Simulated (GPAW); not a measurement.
# Electron bands of RbBr

RbBr (space group Pm3̄m, No. 221), a = 4.126 Å. The plot shows bands computed with LDA in GPAW (a plane-wave cutoff of 450 eV). Dots are the computed points. Zero is the top of the valence band.

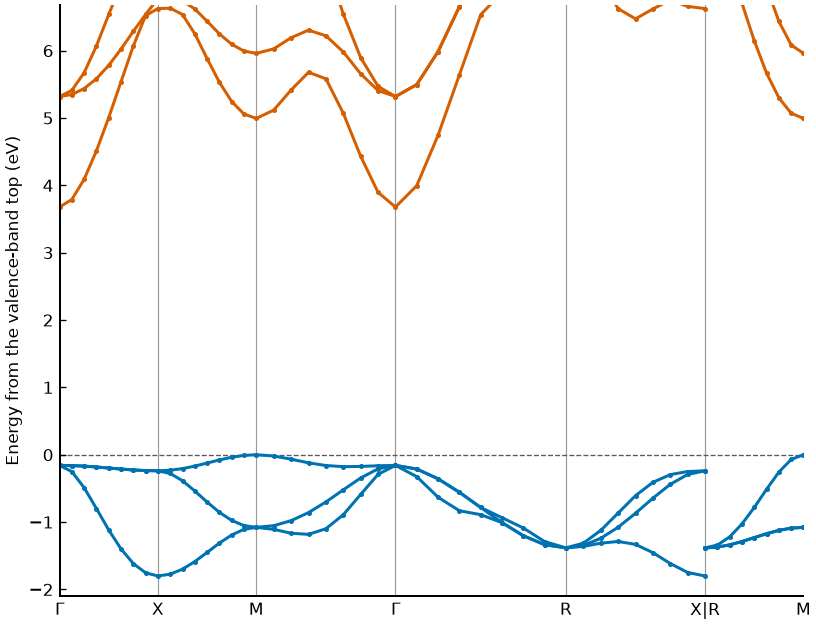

**Where on the path does the valence band peak?** At M.

**Where is the bottom of the conduction band?** At Γ.

**Is the gap on this path direct, and how large is it?** Indirect, 3.68 eV; the smallest vertical gap is 3.84 eV.

LDA as a rule gives too small a gap, so the measured one is probably larger. The run leaves out spin–orbit coupling, which splits some of these bands by up to a few tenths of an eV. RbBr normally takes another structure (Fm3̄m).

Wall times in the study that this comes from, which may hold more runs than are used here (GPAW, LDA, RbBr, 2 atoms, cutoff 450 eV), all on 4 MPI ranks of Arm Neoverse V1, shared host:

| run | k-mesh | wall time |
| --- | --- | --- |
| SCF | 6×6×6 | 4.8 s |
| bands | – | 7 s |

Each time is that of one step. Some steps read the files of earlier runs, which need not all be listed here.
